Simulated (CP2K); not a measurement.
# C (slab): what the fields show

The calculation's input:

```
&GLOBAL
  PROJECT c_workfunction
  RUN_TYPE ENERGY_FORCE
  PRINT_LEVEL LOW
&END GLOBAL
&FORCE_EVAL
  METHOD QS
  &DFT
    BASIS_SET_FILE_NAME BASIS_MOLOPT_UZH
    POTENTIAL_FILE_NAME POTENTIAL_UZH
    &MGRID
      CUTOFF 450
      REL_CUTOFF 60
      NGRIDS 5
    &END MGRID
    &QS
      METHOD GPW
      EPS_DEFAULT 1.0E-10
    &END QS
    &KPOINTS
      SCHEME MONKHORST-PACK 12 12 1
      GAMMA_CENTERED T
      SYMMETRY T
      SYMMETRY_BACKEND SPGLIB
    &END KPOINTS
    &SCF
      SCF_GUESS ATOMIC
      EPS_SCF 1.0E-6
      MAX_SCF 100
      ADDED_MOS 22
      CHOLESKY OFF
      EPS_EIGVAL 1.0E-7
      &DIAGONALIZATION ON
        ALGORITHM STANDARD
      &END DIAGONALIZATION
      &MIXING ON
        METHOD BROYDEN_MIXING
        ALPHA 0.2
        BETA 1.5
        NBUFFER 8
      &END MIXING
      &SMEAR ON
        METHOD FERMI_DIRAC
        ELECTRONIC_TEMPERATURE [K] 580.226
      &END SMEAR
    &END SCF
    &XC
      &XC_FUNCTIONAL
        &GGA_X_PBE
        &END GGA_X_PBE
        &GGA_C_PBE
        &END GGA_C_PBE
      &END XC_FUNCTIONAL
    &END XC
    &PRINT
      &KPOINTS ON
      &END KPOINTS
      &MULLIKEN ON
      &END MULLIKEN
      &MO ON
        ENERGIES T
        OCCUPATION_NUMBERS T
        &EACH
          QS_SCF 0
        &END EACH
        ADD_LAST NUMERIC
      &END MO
      &LOWDIN ON
      &END LOWDIN
      &HIRSHFELD ON
        SHAPE_FUNCTION DENSITY
      &END HIRSHFELD
      &E_DENSITY_CUBE ON
        STRIDE 1
      &END E_DENSITY_CUBE
      &V_HARTREE_CUBE ON
        STRIDE 1
      &END V_HARTREE_CUBE
      &ELF_CUBE ON
        STRIDE 1
      &END ELF_CUBE
    &END PRINT
  &END DFT
  &SUBSYS
    &CELL
      A 2.4560000000 0.0000000000 0.0000000000
      B -1.2280000000 2.1270000000 0.0000000000
      C 0.0000000000 0.0000000000 25.0440000000
      PERIODIC XYZ
    &END CELL
    &COORD
      C   1.2280000000 0.7090141800 7.5000000000
      C   0.0000000000 1.4179858200 7.5000000000
      C   0.0000000000 0.7090141800 10.8480000000
      C   1.2280000000 1.4179858200 10.8480000000
      C   1.2280000000 0.7090141800 14.1960000000
      C   0.0000000000 1.4179858200 14.1960000000
      C   -0.0000000000 0.7090141800 17.5440000000
      C   1.2280000000 1.4179858200 17.5440000000
    &END COORD
    &KIND C
      BASIS_SET TZVP-MOLOPT-PBE-GTH-q4
      POTENTIAL GTH-PBE-q4
    &END KIND
    &PRINT
      &ATOMIC_COORDINATES ON
      &END ATOMIC_COORDINATES
      &CELL ON
      &END CELL
    &END PRINT
  &END SUBSYS
  &PRINT
    &FORCES ON
    &END FORCES
  &END PRINT
&END FORCE_EVAL
```

Command:

```sh
OMP_NUM_THREADS=1 mpirun -n 2 cp2k.psmp -i c_workfunction.inp -o c_workfunction.out
```

Method: CP2K 2026.2, Kohn-Sham DFT of a periodic cell, PBE, GTH-PBE with UZH-TZVP basis.

The density is the valence pseudo-density of a pseudopotential calculation; it isn't the true density close to the nuclei.

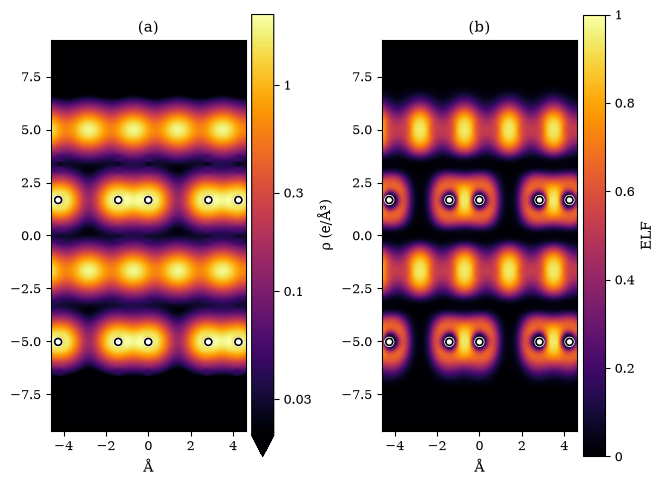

Figure 1. (a) valence pseudo-density; (b) ELF on the (110) plane of the calculation cell, a cut from vacuum to vacuum. Circles mark the nuclei in the plane (C).

### What does the map show?

- The plane passes through C nuclei.
- Atoms just off the plane (C, 0.6 Å away) can leave unmarked features too.
- C–C (1.42 Å): ρ is about 2 e/Å³ halfway; the ELF peaks at about 0.95 between the atoms, as expected for a covalent bond.
- The density dies away to nearly zero in the vacuum.

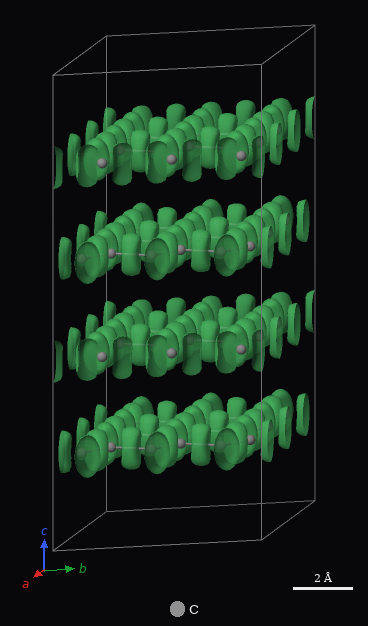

Figure 2. Isosurface of the ELF at 0.75 (green), seen slightly off an axis. Only the valence region is drawn (cores and ρ < 0.01 e/Å³ removed). Sticks mark near contacts.

### What do the ELF domains correspond to?

At this value the surface marks out twelve regions between bonded C–C atoms (shared pairs), counted in one cell of 8 atoms. Counts are for one cell; the picture repeats the cell along the surface.

The CP2K run behind this took 58 s on 2 MPI ranks of Arm Neoverse V2. The host was shared, so the time is rough.
